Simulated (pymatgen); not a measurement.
# X-ray powder lines of CaNi₂As₂

CaNi₂As₂ is tetragonal, space group I4/mmm (No. 139). This is a computed pattern, not a measured one: kinematic X-ray intensities for Co Kα radiation (1.7903 Å) from 0° to 115°, with a B factor of 0.7 Å² and neutral spherical atoms. Only the 25 strongest lines are included.

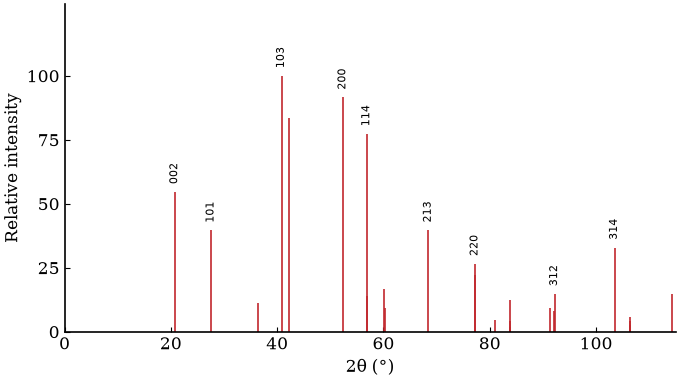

**Which spacing of lattice planes gives the strongest line?** d = λ / (2 sin θ) = 1.7903 / (2 × sin 20.405°) = 2.567 Å; the planes are (103).

**Where would the line at 77.23° stand with Cu Kα radiation (1.54184 Å)?** The spacing stays at 1.434 Å, so sin θ = 1.54184 / (2 × 1.434) = 0.5376 and 2θ = 65.0°.

**(200) stands at 52.37° and (002) at 20.74°. What are a and c of this tetragonal cell?** (200) gives a = d√(h² + k²) = 2.028 × 2.000 = 4.06 Å; (002) gives c = 2d = 2 × 4.973 = 9.95 Å.

The run (pymatgen, X-ray powder pattern, CaNi2As2) took 1.3 s on 1 thread of Arm Neoverse V2, shared host.
